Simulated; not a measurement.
Run report: C₂H₈Si₂, single-point calculation

- system: C₂H₈Si₂, SMILES CC1[SiH2][SiH2]1
- method: RKS r2SCAN-D4/def2-TZVPP

The geometry comes from this level: PBE0-D4/def2-TZVP. Figures and captions count atoms from 1; the log counts them from 0 in places.

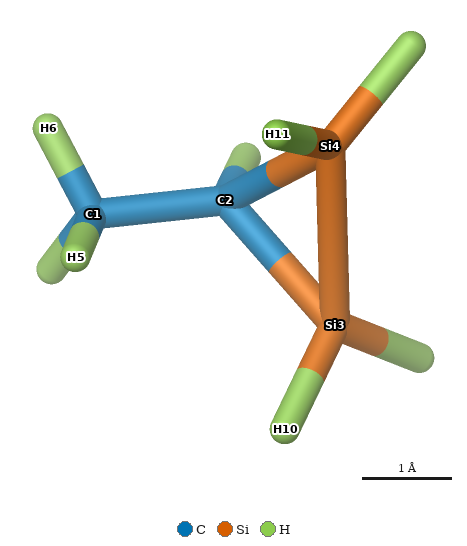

The input geometry (stick view, seen at a tilt; atoms are numbered from 1 in the order of the input). Bond lengths as drawn: C–C 1.52 Å, C–H 1.09 Å, C–Si 1.90 Å, H–Si 1.48 Å and Si–Si 2.25 Å.

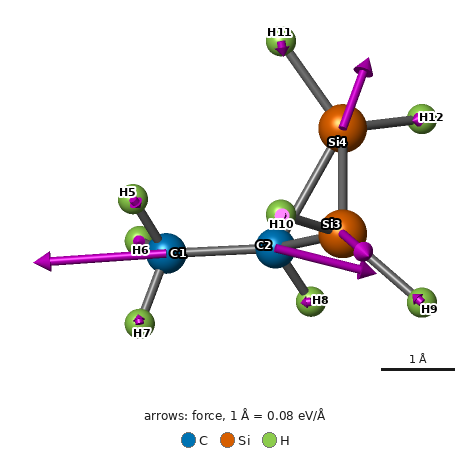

Forces on the atoms as pink arrows (ball-and-stick view, seen at a tilt; atoms are numbered from 1 in the order of the input). The largest act on C1 (0.15 eV/Å); C2 (0.12 eV/Å); Si3, Si4 (0.09 eV/Å). The geometry is not a stationary point of this energy.

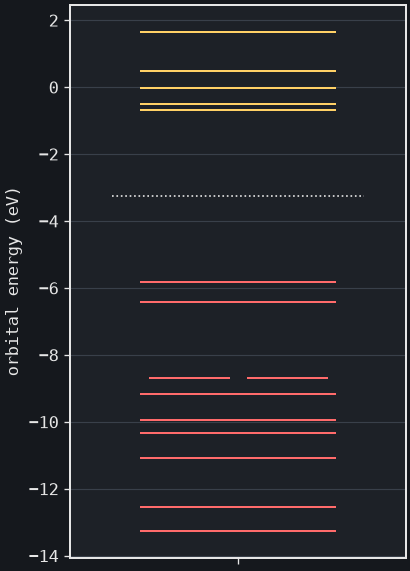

Orbital energies near the frontier; the dotted line parts filled from empty levels, and levels within 0.02 eV of each other stand side by side. Highest filled −5.82 eV, lowest empty −0.67 eV, 5.15 eV apart.

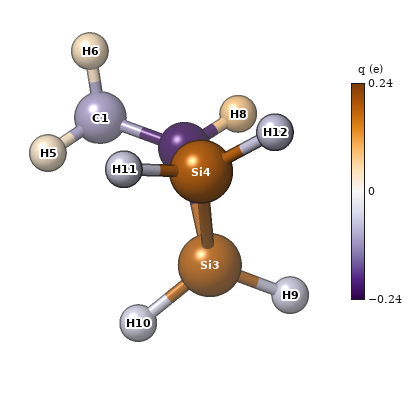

Mulliken charges, as the colour of each atom (ball-and-stick view, seen at a tilt; atoms are numbered from 1 in the order of the input). By element: C −0.23 to −0.12, Si +0.19 and H −0.07 to +0.08 e.

These pictures come from the run below.

### Input file
```yaml
crystal:
  periodic: [false, false, false]
  atoms:
    - {symbol: C, position_ang: [-0.883209, 1.160147, -0.636479]}
    - {symbol: C, position_ang: [-0.446201, 0.078180, 0.332727]}
    - {symbol: Si, position_ang: [1.356994, -0.077320, 0.921979]}
    - {symbol: Si, position_ang: [0.211473, -1.604486, -0.266454]}
    - {symbol: H, position_ang: [-0.173359, 1.268851, -1.460723]}
    - {symbol: H, position_ang: [-1.857769, 0.932935, -1.078364]}
    - {symbol: H, position_ang: [-0.956574, 2.134092, -0.143828]}
    - {symbol: H, position_ang: [-1.137967, -0.053063, 1.168235]}
    - {symbol: H, position_ang: [1.593428, -0.162896, 2.383196]}
    - {symbol: H, position_ang: [2.328938, 0.802736, 0.228500]}
    - {symbol: H, position_ang: [0.443468, -1.710843, -1.727602]}
    - {symbol: H, position_ang: [-0.402320, -2.823633, 0.312615]}
basis:
  gaussian: {orbitals: def2-TZVPP}
hamiltonian: {xc: r2scan, dispersion: d4}
output: {forces: true, orbitals: {seedname: orbitals}}
```

Launched with:
```bash
dft run in.yaml --threads 4 --pin off --events-out ev --progress --plain --max-ram 10444MiB
```

### What the program printed
```
Functional definition: r2SCAN
  name "r2SCAN"
  cite "Furness, Kaplan, Ning, Perdew & Sun, J. Phys. Chem. Lett. 11, 8208 (2020) doi:10.1021/acs.jpclett.0c02405"
  cite "Furness, Kaplan, Ning, Perdew & Sun, J. Phys. Chem. Lett. 11, 9248 (2020) doi:10.1021/acs.jpclett.0c03077"
  parent r2scan
  parameter k0 = 0.174
  parameter k1 = 0.065
  parameter a1 = 4.9479
  exchange = r2scan_x(k0 = k0, k1 = k1, a1 = a1)
  correlation = r2scan_c
1408 factors; their error is unknown
mean field evaluation 1: about -17945.0939 eV, gradient 6.9e1 eV
mean field evaluation 2: about -17910.4749 eV, gradient 1.2e2 eV
mean field evaluation 4: about -17956.8392 eV, gradient 8.3e0 eV
mean field evaluation 8: about -17957.0134 eV, gradient 1.9e-1 eV
mean field evaluation 16: about -17956.9649 eV, gradient 3.9e-4 eV
mean field -17956.96489024 eV, -659.9062880484 hartree, gradient 2.7e-5 eV, S^2 0.000000; 0 other end points of the search recorded, 0 dependent functions left out
the calculation of the forces begins
reference -17956.96490482 eV, -659.9062885843 hartree; 24, 24 occupied and 234, 234 virtual orbitals, 1408 factors
Total energy: -17957.03046507 eV, -659.9086978788 hartree
Atom 0 at    -0.883209     1.160147    -0.636479 Å, force    -0.046053     0.106675    -0.092650 eV/Å
Atom 1 at    -0.446201     0.078180     0.332727 Å, force    -0.004475    -0.070724     0.095159 eV/Å
Atom 2 at     1.356994    -0.077320     0.921979 Å, force     0.077332     0.026485     0.043624 eV/Å
Atom 3 at     0.211473    -1.604486    -0.266454 Å, force    -0.004666    -0.082781    -0.041291 eV/Å
Atom 4 at    -0.173359     1.268851    -1.460723 Å, force    -0.008880    -0.002960     0.012425 eV/Å
Atom 5 at    -1.857769     0.932935    -1.078364 Å, force     0.009371     0.006068     0.000094 eV/Å
Atom 6 at    -0.956574     2.134092    -0.143828 Å, force     0.000216    -0.006109    -0.009336 eV/Å
Atom 7 at    -1.137967    -0.053063     1.168235 Å, force    -0.004451     0.008594    -0.006811 eV/Å
Atom 8 at     1.593428    -0.162896     2.383196 Å, force    -0.003013     0.000527    -0.014380 eV/Å
Atom 9 at     2.328938     0.802736     0.228500 Å, force    -0.016083    -0.006363     0.003494 eV/Å
Atom 10 at     0.443468    -1.710843    -1.727602 Å, force    -0.005224     0.008126     0.014777 eV/Å
Atom 11 at    -0.402320    -2.823633     0.312615 Å, force     0.005924     0.012459    -0.005106 eV/Å
Dipole moment:    -0.117688     0.079941     0.010708 e Å
```

### Key numbers

| quantity | value |
| --- | --- |
| outcome | converged |
| total energy | −17957.0305 eV |
| mean-field energy | −17956.9649 eV |
| dispersion energy | −0.0656 eV |
| SCF solution under orbital rotations | stable |
| HOMO | −5.82 eV |
| LUMO | −0.67 eV |
| largest force (length of the vector) | 0.149 eV/Å |
| dipole moment | 0.69 D |
| hardware | 4 threads of AMD EPYC, 163 GiB of memory available, shared host |
| wall time | 5.5 s (CPU time 18 s) |
| peak memory | 0.37 GiB |
